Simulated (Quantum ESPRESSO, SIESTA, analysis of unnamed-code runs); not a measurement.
# Where Ge_Al puts its levels in AlAs (F-43m) (SIESTA)

Question: at which Fermi levels does Ge_Al in AlAs (F-43m) change its charge? Model: a cell of 54 host atoms with 1 Al taken out and 1 Ge put in.

Method: SIESTA numerical-orbital DFT, PBEsol, DZP basis, PseudoDojo 0.4.1 potentials converted to PSML; charged supercells in a uniform background, point-charge correction with alignment at far sites, in SIESTA 5.4.2.

## 1. The starting structure

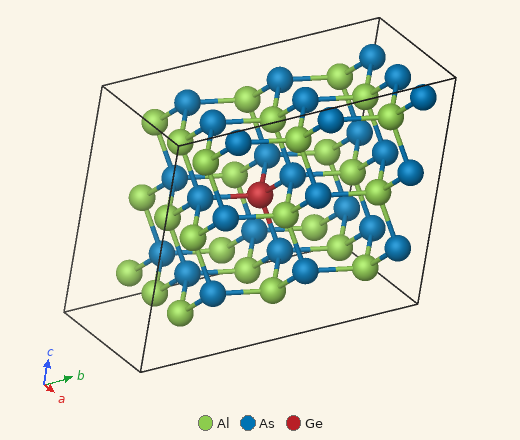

The cell as given, slightly off an axis (aluminium green, arsenic blue, germanium red).

The cell holds 54 atoms: 26 Al, 27 As and 1 Ge. Cell: a = 12.091 Å, b = 12.091 Å, c = 12.091 Å, α = 59.9°, β = 59.9°, γ = 59.9°. It derives from AlAs (space group F-43m). Nearest the centre at fractional (0.333, 0.667, 0.667): Ge35 at 0.00 Å, As18 at 2.47 Å, As30 at 2.47 Å, As34 at 2.47 Å, As36 at 2.47 Å, Al5 at 4.03 Å, Al25 at 4.03 Å, Al21 at 4.03 Å.

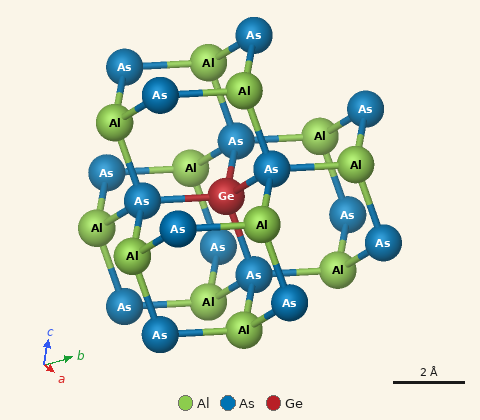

The atoms within 5 Å of the centre.

As a file:

```xyz
54
Lattice="0.0079 8.5500 8.5500 8.5500 0.0079 8.5500 8.5500 8.5500 0.0079" Properties=species:S:1:pos:R:3 pbc="T T T"
Al    0.0004    0.0004    0.0004
As    1.4252    1.4252    1.4252
Al    2.8504    2.8504    0.0030
As    4.2752    4.2752    1.4278
Al    5.7004    5.7004    0.0056
As    7.1252    7.1252    1.4305
Al    2.8504    0.0030    2.8504
As    4.2752    1.4278    4.2752
Al    5.7004    2.8530    2.8530
As    7.1252    4.2778    4.2778
Al    8.5503    5.7030    2.8556
As    9.9752    7.1278    4.2805
Al    5.7004    0.0056    5.7004
As    7.1252    1.4305    7.1252
Al    8.5503    2.8556    5.7030
As    9.9752    4.2805    7.1278
Al   11.4003    5.7056    5.7056
As   12.8252    7.1304    7.1304
Al    0.0030    2.8504    2.8504
As    1.4278    4.2752    4.2752
Al    2.8530    5.7004    2.8530
As    4.2778    7.1252    4.2778
Al    5.7030    8.5503    2.8556
As    7.1278    9.9752    4.2805
Al    2.8530    2.8530    5.7004
As    4.2778    4.2778    7.1252
Al    5.7030    5.7030    5.7030
As    7.1278    7.1278    7.1278
Al    8.5530    8.5530    5.7056
As    9.9778    9.9778    7.1304
Al    5.7030    2.8556    8.5503
As    7.1278    4.2805    9.9752
Al    8.5530    5.7056    8.5530
As    9.9778    7.1304    9.9778
Ge   11.4029    8.5556    8.5556
As   12.8278    9.9804    9.9804
Al    0.0056    5.7004    5.7004
As    1.4305    7.1252    7.1252
Al    2.8556    8.5503    5.7030
As    4.2805    9.9752    7.1278
Al    5.7056   11.4003    5.7056
As    7.1304   12.8252    7.1304
Al    2.8556    5.7030    8.5503
As    4.2805    7.1278    9.9752
Al    5.7056    8.5530    8.5530
As    7.1304    9.9778    9.9778
Al    8.5556   11.4029    8.5556
As    9.9804   12.8278    9.9804
Al    5.7056    5.7056   11.4003
As    7.1304    7.1304   12.8252
Al    8.5556    8.5556   11.4029
As    9.9804    9.9804   12.8278
Al   11.4056   11.4056   11.4056
As   12.8304   12.8304   12.8304
```

The host's dielectric constants go in as inputs: 10.53 for the electrons alone, 12.59 with the ions, from a response run on this crystal (DFPT, PBEsol, Quantum ESPRESSO) at that run's own cell.

The cell's shortest repeat is 12.1 Å.

The primitive cell was relaxed at this level beforehand, to 46.23 Å³.

The defect-free supercell was relaxed beforehand, from displaced atoms: they ended at most 0.01 Å from the sites they started about, so the symmetric structure holds.

## 2. Band edges

Levels are counted from the valence top, which comes from the unit cell, dense mesh; the energy of the host comes from the defect-free supercell at the defects' own k-points, so that the host's part of the sampling error cancels.

Input file host.fdf:

```
SystemName                      AlAs
SystemLabel                     host
NumberOfSpecies                 2
NumberOfAtoms                   2
%block ChemicalSpeciesLabel
  1   13 Al
  2   33 As
%endblock ChemicalSpeciesLabel
LatticeConstant                 1.0 Ang
%block LatticeVectors
     0.002620000     2.849984000     2.849984000
     2.849984000     0.002620000     2.849984000
     2.849984000     2.849984000     0.002620000
%endblock LatticeVectors
AtomicCoordinatesFormat         Fractional
%block AtomicCoordinatesAndAtomicSpecies
     0.000068741     0.000068741     0.000068741  1
     0.249926875     0.249926875     0.249926875  2
%endblock AtomicCoordinatesAndAtomicSpecies
%block kgrid.MonkhorstPack
   10   0   0  0.00
    0  10   0  0.00
    0   0  10  0.00
%endblock kgrid.MonkhorstPack
XC.Functional                   GGA
XC.Authors                      PBEsol
PAO.BasisSize                   DZP
PAO.EnergyShift                 0.005 Ry
Mesh.Cutoff                     300 Ry
OccupationFunction              FD
ElectronicTemperature           0.01 eV
MaxSCFIterations                150
SCF.MustConverge                true
SCF.Mixer.Method                Pulay
SCF.Mixer.Weight                0.2
SCF.Mixer.History               10
SCF.DM.Tolerance                1.0e-4
SCF.H.Tolerance                 1.0e-3 eV
WriteForces                     true
Charge.Mulliken                 end
```

Command:

```console
$ OMP_NUM_THREADS=1 siesta host.fdf > host.out
```

Output:

```text
Version         : 5.4.2

                           ***********************
                           *  WELCOME TO SIESTA  *
                           ***********************

[...]
reinit: Reading from file host.fdf

reinit: -----------------------------------------------------------------------
reinit: System Name: AlAs
reinit: -----------------------------------------------------------------------
reinit: System Label: host
reinit: -----------------------------------------------------------------------

initatom: Reading input for the pseudopotentials and atomic orbitals ----------
Species number:   1 Atomic number:   13 Label: Al
Species number:   2 Atomic number:   33 Label: As

[... pseudopotential checks and orbital generation ...]

prinput: Basis input

PAO.BasisType split

%block ChemicalSpeciesLabel
    1   13 Al                      # Species index, atomic number, species label
    2   33 As                      # Species index, atomic number, species label
%endblock ChemicalSpeciesLabel

%block PAO.Basis                 # Define Basis set
# WARNING: This information might be incomplete!
[...]
(Free)E + p*V (eV/cell)    -2945.8793
Target enthalpy (eV/cell)    -2945.8670
[...]
siesta: Final energy (eV):
siesta:  Band Struct. =    -477.781106
siesta:       Kinetic =    2094.732736
siesta:       Hartree =    1025.460157
siesta:         Exch. =    -629.533925
siesta:         Corr. =     -39.760155
siesta:   Exch.-corr. =    -669.294080
siesta:  Ion-electron =   -4159.135716
siesta:       Ion-ion =   -1237.630123
siesta:         Total =   -2945.867026
siesta:         Fermi =      -4.866409
[...]
siesta: Stress tensor (static) (eV/Ang**3):
siesta:     0.000267   -0.000277   -0.000277
siesta:    -0.000277    0.000267   -0.000277
siesta:    -0.000277   -0.000277    0.000267
[...]
siesta: Cell volume =         46.233628 Ang**3
[...]
siesta: Pressure (static):
siesta:                Solid            Molecule  Units
siesta:          -0.00000290         -0.00000292  Ry/Bohr**3
siesta:          -0.00026654         -0.00026794  eV/Ang**3
siesta:          -0.42704974         -0.42929517  kBar
[...]
mulliken: Qtot =       18.000

Mulliken Atomic Populations:
Atom #   charge [q] valence [e]  Species
     1    -0.460703    3.460703  Al
     2     0.460703   14.539297  As
 Total     0.000000

Job completed
```

The job ended after 19 s (1 MPI rank of Arm Neoverse V1, shared host; peak memory 0.21 GiB).

The gap at this level is 1.52 eV.

Test of the sampling: at one point at (¼, ¼, ¼) the host's energy lies 98 meV an atom above its value on the primitive cell's dense mesh, too far, so all defect runs take a 2×2×2 mesh.

(Continued in part 2 of 3.)

[Logs are printed without paths, hosts, clocks, repeated set-up lines and the standing remarks that a program may print on its own settings, such as how far it seeks lower states.]

[Hosts, paths, dates, database ids (printed as entryN), source tags and the programs' standing remarks are cut or masked in the printed files.]

[For some hosts the program warned that the k-mesh of the response run may be too coarse for force constants and the static dielectric constant; such warnings are not shown here.]

[Charge tables in the logs are Mulliken or Hirshfeld populations, whose sizes and signs can differ; where basis functions stand at a vacancy, SIESTA counts their charge against the missing atom's valence.]

[In relaxation paths of CP2K, step 0 can be the structure after the first move, since the trajectory file begins there, and the last row can be the final structure solved once more.]

[This study's Quantum ESPRESSO runs used version 7.5.]
